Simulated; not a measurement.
Single-point calculation, with input and output: GaAs

GaAs (F-43m, 2 atoms in the cell), computed with DFT, PBE, plane waves, PAW, no spin polarisation.

The structure derives from a Materials Project entry.

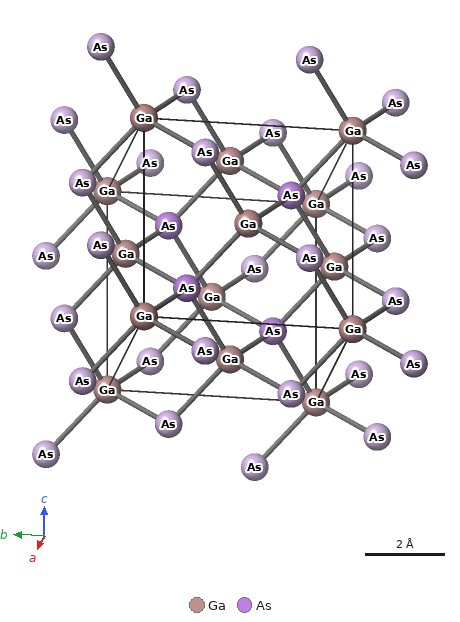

**Figure 1.** The input geometry (ball-and-stick view of the cell 4 times as large as that of the calculation, set on its symmetry axes, seen at an oblique angle; neighbours outside the cell are drawn fainter).

The input:
```yaml
crystal:
  lattice:
    - [0.0, 2.6833805435, 2.6833805435]
    - [2.6833805435, 0.0, 2.6833805435]
    - [2.6833805435, 2.6833805435, 0.0]
  atoms:
    - { symbol: Ga, position: [0.0, 0.0, 0.0] }
    - { symbol: As, position: [0.25, 0.25, 0.25] }
basis:
  ecutwfc: 420
kpoints:
  mp_grid: { grid: [18, 18, 18] }
hamiltonian:
  xc: pbe
scf:
  occupations: { method: gaussian, width: 0.01 }
output:
  forces: true
  eigenvalues: true
  stress: true
```

Hardware: 1 thread of Intel Xeon (Granite Rapids), 32 GiB of memory available, shared host.

Run as:
```bash
dft run input.yaml --threads 1 --pin off --max-ram 2560MiB --backend cpu --events-out ev --progress --plain --runs-dir out
```

What the program printed:
```
Engine: dft, x86_64-unknown-linux-gnu
Pseudopotentials: kind: paw
Pseudopotential: Ga, paw, valence charge 13, recommended cutoff 420 eV (normal), Ga.paw
Pseudopotential: As, paw, valence charge 15, recommended cutoff 420 eV (normal), As.paw
Functional definition: PBE
  parameter kappa = 0.804
  parameter beta = 0.06672455060314922
  exchange = pbe_x(kappa = kappa, mu = beta*pi^2/3)
  correlation = pbe_c(beta = beta)
Crystal: 2 atoms, lattice volume = 38.644 Å³
Basis set: ecut = 420 eV, 749 PW (Γ), exchange–correlation on 54×54×54 points (8 copies of the dense FFT grid, shifted against one another)
Bands: 18, of which v1, the nominal top of the filled ones, is band 14 counted from 1 (13 counted from 0)
Symmetry: 24 space group operations
Space group: F-43m (ITA 216), of the structure as read, at distance tolerance 3.4e-5 Å
k-points: 195 of 5832 (time reversal used)
Non-local potential: Ga, projectors of the file, l = 0: 2, l = 1: 2, l = 2: 3, l = 3: 1
Non-local potential: As, projectors of the file, l = 0: 2, l = 1: 2, l = 2: 3, l = 3: 1
PAW form: soft (Blöchl's): semilocal exchange-correlation on the pseudo side does not see the compensation charge
PAW one-centre angular grid: Ga, 590 points (default); XC on 64 Gauss nodes
PAW one-centre angular grid: As, 590 points (default); XC on 64 Gauss nodes
Initial density: superposition of atomic densities (neutral atoms: chi_scale 0, normalization atom), corrected by the library's trained network
Initial wavefunctions: pseudopotential atomic-orbital guess
Functional: x = pbe(κ = 0.804, μ = 0.2195149727645171), c = pbe(β = 0.06672455060314922)
SCF iter   1: F=—  HF=-8639.408907 eV  |F-HF|=—  |Δ(HF+E_count)|=         —  Δρ=1.54e-3  dr2=1.40e-3  ethr=1.77e-3  ⟨swp⟩=6.0  Hψ=16891  notcnv=0
preconditioner: auto → none  [insulator: Δε(μ)=1.106 eV  Ē_g=16.292 eV  σ=0.010 eV  W_gap=1.00  n_scr=14 (ndim 8)  ℏωp=25.3 eV  f_vac=0.047  D(μ)=0.00/eV (n_scr^D=0)  ε∞_Penn≈3.4]
SCF iter   2: F=—  HF=-8639.408144 eV  |F-HF|=—  |Δ(HF+E_count)|=   7.63e-4  Δρ=8.86e-4  dr2=1.72e-4  ethr=5.00e-6  ⟨swp⟩=2.0  Hψ=7609  notcnv=0
SCF iter   3: F=—  HF=-8639.408091 eV  |F-HF|=—  |Δ(HF+E_count)|=   5.31e-5  Δρ=2.10e-4  dr2=1.27e-5  ethr=6.16e-7  ⟨swp⟩=2.0  Hψ=6045  notcnv=0
SCF iter   4: F=—  HF=-8639.408101 eV  |F-HF|=—  |Δ(HF+E_count)|=   9.76e-6  Δρ=1.00e-4  dr2=2.68e-6  ethr=4.53e-8  ⟨swp⟩=2.0  Hψ=5265  notcnv=0
SCF iter   5: F=—  HF=-8639.408105 eV  |F-HF|=—  |Δ(HF+E_count)|=   4.26e-6  Δρ=2.04e-5  dr2=1.16e-7  ethr=9.58e-9  ⟨swp⟩=3.0  Hψ=5263  notcnv=0
SCF iter   6: F=-8639.408105 eV  HF=-8639.408105 eV  |F-HF|=1.29e-9  |Δ(HF+E_count)|=   2.83e-7  Δρ=2.18e-6  dr2=1.66e-9  ethr=3.57e-10  ⟨swp⟩=5.0  Hψ=15264  notcnv=0
SCF 1 converged in 6 iterations: F = -8639.408105 eV  dr2 = 1.66e-9
  greatest PAW one-centre occupation: 0.999 electrons in one spin orbital (limit 2), on the As atom at site 1 (counted from 0), in its partial waves of l = 2
SCF converged after 6 iterations
Free energy (F): -8639.408105 eV
Harris-Foulkes:  -8639.408105 eV  (|F-HF|=1.29e-9)
Internal energy: -8639.408105 eV  (E = F + TS)
E sigma→0 (E₀):  -8639.408105 eV
Fermi energy:    11.060992 eV
--- Per-component energies (eV) ---
  E_band       = -257.774599
  E_kinetic    = 224.368501
  E_local      = -3683.041287  (includes V_loc(G=0)·N_el)
  E_nonlocal   = -246.232691
  E_hartree    = 1882.589499
  E_xc         = -151.100894
  E_vxc        = -140.999327  (∫ρ·V_xc dr)
  E_paw        = -3822.973351  (= ΣΔE_a)
  E_vpaw       = -177.050133  (= ΣTr[D̂ρ^β])
  E_aug_tail   = -0.000084  (compensation charges beyond the density's cutoff)
  E_ewald      = -2843.017798
  E_smearing   = -0.000000  (= −TS)
  E_closure    = 0.000000  (closes the sum)
  Σ components = -8639.408105   (vs F -8639.408105, Δ=0.00e0)
--- Forces (eV/Å), atoms counted from 1 ---
  atom   1  Ga     0.00000000    -0.00000000     0.00000000
  atom   2  As    -0.00000000     0.00000000     0.00000000
  max |Σ_I F_I| component: 2.22e-16 eV/Å
--- Stress (GPa, compression-positive) ---
       20.009497      -0.000000      -0.000000
       -0.000000      20.009497       0.000000
       -0.000000       0.000000      20.009497
  P = ⅓ Tr σ = 20.0095 GPa (200.095 kbar)
--- Band table (eV; the first three rows and the last of 195) ---
  k-point 0: bands = ["-24.8847", "-24.8847", "-24.8847", "-24.8677", "-24.8677", "-4.6484", "-4.6484", "-4.6484", "-4.5220", "-4.5220", "-3.4749", "10.5000", "10.5000", "10.5000", "12.2444", "14.2519", "14.2519", "14.2519"]
  k-point 1: bands = ["-24.8847", "-24.8846", "-24.8846", "-24.8676", "-24.8676", "-4.6558", "-4.6471", "-4.6471", "-4.5221", "-4.5221", "-3.4273", "9.9085", "10.4319", "10.4319", "12.6095", "14.3491", "14.3491", "14.3615"]
  k-point 2: bands = ["-24.8847", "-24.8845", "-24.8845", "-24.8676", "-24.8676", "-4.6752", "-4.6436", "-4.6436", "-4.5224", "-4.5224", "-3.2881", "8.8268", "10.2532", "10.2532", "12.8777", "14.6007", "14.6007", "14.8809"]
  k-point 194: bands = ["-24.8844", "-24.8832", "-24.8811", "-24.8680", "-24.8663", "-4.8230", "-4.5930", "-4.5778", "-4.5408", "-4.5171", "-0.1202", "3.1359", "6.1875", "6.3722", "14.9363", "15.4170", "16.7851", "17.0493"]
```

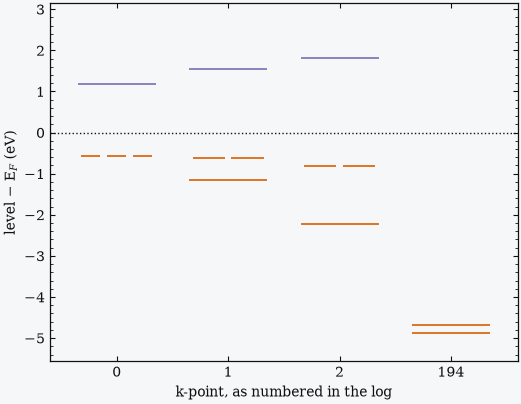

**Figure 2.** Kohn–Sham levels near the Fermi level (dotted) at the few k-points that the log prints; levels within 0.02 eV of each other stand side by side. Among these points the highest filled and lowest empty levels are 1.74 eV apart; the gap on the full mesh, 1.12 eV, has an edge at a point that isn't printed.

Results in brief:

```json
{"quantity": "outcome", "value": "converged"}
{"quantity": "space group (tolerance 0.01 Å)", "value": "F-43m (216)"}
{"quantity": "electrons treated", "value": "28"}
{"quantity": "free energy", "value": "−8639.4081 eV"}
{"quantity": "Fermi energy", "value": "11.061 eV"}
{"quantity": "gap on the k-point mesh", "value": "1.12 eV"}
{"quantity": "pressure", "value": "20.01 GPa"}
{"quantity": "largest force (length of the vector)", "value": "under 0.001 eV/Å"}
{"quantity": "wall time", "value": "5.3 s"}
{"quantity": "peak memory", "value": "0.49 GiB"}
```

Remarks:

Settings chosen away from the usual ones: kpoints.mp_grid.grid set to [18, 18, 18] (from [12, 12, 12]). The cell is under a pressure of 20 GPa at this level, so it is not at its equilibrium volume.
